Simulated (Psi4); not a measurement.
**C3H3N (acrylonitrile): TPSS/6-311+G(d,p)**

What is the vertical ionisation energy of C3H3N (acrylonitrile) at TPSS/6-311+G**? 

The results are computed with Psi4 1.11.

**Measured values to compare with.**

NIST CCCBDB quotes, for the gas: dipole moment 3.87 D.

The runs below are set against these values where they give the same quantity.

## Step 1: The structure to begin with

The species is C3H3N (7 atoms), meant as a singlet with charge 0. SMILES: `C=CC#N`. The shape is that of a PBE0-D4/def2-TZVP optimisation.

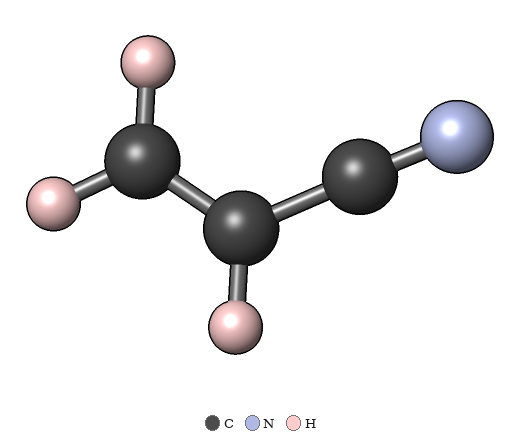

The structure, seen from a chosen angle (carbon dark grey, nitrogen light blue, hydrogen pink).

## Step 2: A single-point energy at TPSS/6-311+G(d,p)

File calc.py:

```python
import psi4

psi4.set_memory(2200000000)
psi4.set_num_threads(1)
psi4.set_output_file('c3h3n.out', False)

mol = psi4.geometry("""
0 1
C
C 1 1.329182
C 2 1.423464 1 122.7037
N 3 1.151856 1 153.54889 2 -179.99874
H 1 1.083081 2 121.57348 3 -0.00474
H 1 1.082677 5 117.85583 2 -179.99975
H 2 1.084973 1 121.46456 6 -0.00185
symmetry c1
no_reorient
no_com
""")

options = {'basis': '6-311+G**', 'puream': True, 'e_convergence': 1e-09, 'd_convergence': 1e-08, 'scf_type': 'pk', 'dft_radial_points': 99, 'dft_spherical_points': 590}
psi4.set_options(options)

energy_value, wavefunction = psi4.energy("TPSS", return_wfn=True)
psi4.oeprop(wavefunction, "MULLIKEN_CHARGES", "QUADRUPOLE", "LOWDIN_CHARGES", title="TPSS")
print(f'TPSS energy: {energy_value:.10f} Eh')
```

Run with:

```
$ python calc.py
```

c3h3n.out:

```text
[...]
  Running in c1 symmetry.
[...]
  Nuclear repulsion =   90.529370915155454
[...]
  Multiplicity = 1
[...]
  Nalpha       = 14
  Nbeta        = 14
[...]
    Number of basis functions: 106
[...]
   @RKS iter   1:  -170.53437617770516   -3.96227e-01   8.06328e-03 DIIS/ADIIS
[...]
   @RKS iter  12:  -170.90792933419220   -5.91172e-12   6.90784e-09 DIIS
[...]
    Orbital Energies [Eh]
    ---------------------
    Doubly Occupied:
       1A    -14.104274     2A    -10.045667     3A    -10.029921
       4A    -10.026327     5A     -0.856882     6A     -0.769105
       7A     -0.616451     8A     -0.502623     9A     -0.445470
      10A     -0.383958    11A     -0.353435    12A     -0.325950
      13A     -0.310916    14A     -0.270427
[...]
  @RKS Final Energy:  -170.90792933419220
   => Energetics <=
    Nuclear Repulsion Energy =             90.5293709151554538
    One-Electron Energy =                -408.1345782351644402
    Two-Electron Energy =                 170.9725724416137211
    DFT Exchange-Correlation Energy =     -24.2752944557969634
    Empirical Dispersion Energy =           0.0000000000000000
    VV10 Nonlocal Energy =                  0.0000000000000000
    Total Energy =                       -170.9079293341922039
[...]
 Multipole Moments:
 ------------------------------------------------------------------------------------
     Multipole            Electronic (a.u.)      Nuclear  (a.u.)        Total (a.u.)
 ------------------------------------------------------------------------------------
 L = 1.  Multiply by 2.5417464519 to convert [e a0] to [Debye]
 Dipole X            :          0.0000368           -0.0000577           -0.0000209
 Dipole Y            :         -1.9809225            3.1929174            1.2119949
 Dipole Z            :          2.5530225           -3.5320384           -0.9790159
 Magnitude           :                                                    1.5580127
 L = 2.  Multiply by 1.3450342976 to convert [e a0^2] to [Debye ang]
 Quadrupole XX       :        -18.4747979            0.0000001          -18.4747978
 Quadrupole XY       :          0.0010771           -0.0012413           -0.0001642
[...]
  Mulliken Charges: (a.u.)
   Center  Symbol    Alpha    Beta     Spin     Total
       1     C     3.17535  3.17535  0.00000 -0.35069
       2     C     2.89283  2.89283  0.00000  0.21433
       3     C     3.04082  3.04082  0.00000 -0.08164
       4     N     3.64601  3.64601  0.00000 -0.29203
       5     H     0.41558  0.41558  0.00000  0.16884
       6     H     0.41706  0.41706  0.00000  0.16588
       7     H     0.41235  0.41235  0.00000  0.17530
   Total alpha = 14.00000, Total beta = 14.00000, Total charge =  0.00000
  Lowdin Charges: (a.u.)
[...]
```

On the terminal:

```text
TPSS energy: -170.9079293342 Eh
```

Run time: 37 s. Hardware: 1 thread of AMD EPYC 9R45 (Zen 5), shared host; peak memory 0.98 GiB.

## Step 3: The doublet cation: energy and gradient at UTPSS/6-311+G(d,p)

File c3h3n.json:

```json
{
 "schema_name": "qcschema_input",
 "schema_version": 1,
 "molecule": {
  "schema_name": "qcschema_molecule",
  "schema_version": 2,
  "symbols": ["C", "C", "C", "N", "H", "H", "H"],
  "geometry": [-1.02203948, 1.56762231, -0.66246239, 0.70218443, 0.19883698, 0.54690564, 0.7810616, -2.48665281, 0.41352877, 0.87894942, -4.65959219, 0.33142017, -2.46539339, 0.69294367, -1.82037318, -1.02139697, 3.60826196, -0.51496927, 2.14663439, 1.07856119, 1.70595026],
  "molecular_charge": 1,
  "molecular_multiplicity": 2,
  "fix_symmetry": "c1"
 },
 "driver": "gradient",
 "model": {
  "method": "tpss",
  "basis": "6-311+G**"
 },
 "keywords": {
  "reference": "uks",
  "puream": true,
  "e_convergence": 1e-09,
  "d_convergence": 1e-08,
  "scf_type": "pk",
  "dft_radial_points": 99,
  "dft_spherical_points": 590,
  "maxiter": 100
 }
}
```

Run with:

```
$ psi4 --qcschema c3h3n.json -n 1 --memory 2200MB
```

stdout, cut to the lines that bear on the results:

```text
[...]
  Running in c1 symmetry.
[...]
  Nuclear repulsion =   90.529370688285738
[...]
  Multiplicity = 2
[...]
  Nalpha       = 14
  Nbeta        = 13
[...]
    Number of basis functions: 106
[...]
   @UKS iter   1:  -170.33691678756833   -1.98768e-01   5.77158e-03 DIIS/ADIIS
[...]
   @UKS iter  15:  -170.51713152677388   -7.95808e-13   8.52033e-09 DIIS
[...]
   @S^2 Observed:                7.581801060E-01
[...]
  @UKS Final Energy:  -170.51713152677388
   => Energetics <=
    Nuclear Repulsion Energy =             90.5293706882857379
    One-Electron Energy =                -400.4879807561351299
    Two-Electron Energy =                 163.4155565579411018
    DFT Exchange-Correlation Energy =     -23.9740780168655725
    Empirical Dispersion Energy =           0.0000000000000000
    VV10 Nonlocal Energy =                  0.0000000000000000
    Total Energy =                       -170.5171315267738805
  UHF NO Occupations:
  HONO-2 :   12  A 1.9996826
  HONO-1 :   13  A 1.9968046
[...]
 Multipole Moments:
 ------------------------------------------------------------------------------------
     Multipole            Electronic (a.u.)      Nuclear  (a.u.)        Total (a.u.)
 ------------------------------------------------------------------------------------
 L = 1.  Multiply by 2.5417464519 to convert [e a0] to [Debye]
 Dipole X            :          0.7648690           -1.1285732           -0.3637043
 Dipole Y            :         -2.5914576            4.5956901            2.0042325
 Dipole Z            :          0.3936817           -0.5253293           -0.1316477
 Magnitude           :                                                    2.0412153
[...]
  -Total Gradient:
     Atom            X                  Y                   Z
    ------   -----------------  -----------------  -----------------
       1        0.050618721893    -0.035226626471     0.035861766414
       2       -0.052231088136     0.058871217774    -0.035387081383
       3        0.004736782568    -0.091437997004    -0.002984210168
       4       -0.003172654172     0.072815452362     0.002832685448
       5        0.003949601391     0.000744548456     0.003049682492
       6        0.000218904741    -0.004844091444    -0.000182445808
       7       -0.004119785732    -0.000918231588    -0.003189726240
[...]
```

The result, in JSON:

```text
{
 "driver": "gradient",
 "model": {
  "method": "tpss",
  "basis": "6-311+G**"
 },
 "success": true,
 "return_result": [0.0506187218934968, -0.03522662647092809, 0.035861766414242505, -0.052231088135957365, 0.05887121777360903, -0.035387081382534075, 0.004736782567590411, -0.09143799700444744, -0.0029842101684775715, -0.003172654171952269, 0.07281545236210296, 0.002832685447915116, 0.003949601390776575, 0.0007445484561593163, 0.003049682491840372, 0.00021890474123673065, -0.004844091443827747, -0.00018244580763853227, -0.004119785732053433, -0.0009182315880726377, -0.0031897262395275683],
 "properties": {
  "calcinfo_nbasis": 106,
  "calcinfo_nmo": 106,
  "calcinfo_nalpha": 14,
  "calcinfo_nbeta": 13,
  "calcinfo_natom": 7,
  "nuclear_repulsion_energy": 90.52937068828574,
  "return_energy": -170.51713152677388,
  "return_gradient": [0.0506187218934968, -0.03522662647092809, 0.035861766414242505, -0.052231088135957365, 0.05887121777360903, -0.035387081382534075, 0.004736782567590411, -0.09143799700444744, -0.0029842101684775715, -0.003172654171952269, 0.07281545236210296, 0.002832685447915116, 0.003949601390776575, 0.0007445484561593163, 0.003049682491840372, 0.00021890474123673065, -0.004844091443827747, -0.00018244580763853227, -0.004119785732053433, -0.0009182315880726377, -0.0031897262395275683],
  "scf_one_electron_energy": -400.48798075613513,
  "scf_two_electron_energy": 163.4155565579411,
  "scf_xc_energy": -23.974078016865572,
  "scf_dipole_moment": [-0.3637042507153203, 2.0042324941243326, -0.1316476753942254],
  "scf_total_energy": -170.51713152677388,
  "scf_total_gradient": [0.0506187218934968, -0.03522662647092809, 0.035861766414242505, -0.052231088135957365, 0.05887121777360903, -0.035387081382534075, 0.004736782567590411, -0.09143799700444744, -0.0029842101684775715, -0.003172654171952269, 0.07281545236210296, 0.002832685447915116, 0.003949601390776575, 0.0007445484561593163, 0.003049682491840372, 0.00021890474123673065, -0.004844091443827747, -0.00018244580763853227, -0.004119785732053433, -0.0009182315880726377, -0.0031897262395275683],
  "scf_iterations": 15
 }
}
```

Run time: 88 s. Hardware: 1 thread of AMD EPYC 9R45 (Zen 5), shared host; peak memory 0.99 GiB.

## Step 4: Results

At TPSS/6-311+G**:

| quantity | value |
| --- | --- |
| singlet C3H3N: total energy | -170.90793 Eh |
| singlet C3H3N: dipole moment | 3.96 D |
| singlet C3H3N: HOMO energy | -7.36 eV |
| singlet C3H3N: LUMO energy | -2.53 eV |
| singlet C3H3N: HOMO–LUMO gap | 4.83 eV |
| doublet cation: total energy | -170.51713 Eh |
| doublet cation: HOMO energy (highest over α and β) | -15.31 eV |
| doublet cation: LUMO energy (lowest over α and β) | -13.92 eV |
| doublet cation: ⟨S²⟩ | 0.758 |
| doublet cation: largest force on an atom | 4.711 eV/Å |
| vertical ionisation energy (to the doublet cation) | 10.634 eV |

**Reading.** The vertical ionisation energy comes to 10.63 eV (245 kcal/mol). The negative HOMO energy of the first species, 7.36 eV, lies 3.28 eV below that difference. At TPSS/6-311+G**: The measured dipole moment is 3.87 D (NIST CCCBDB); the computed value is 0.09 D (2.3 %) too high.
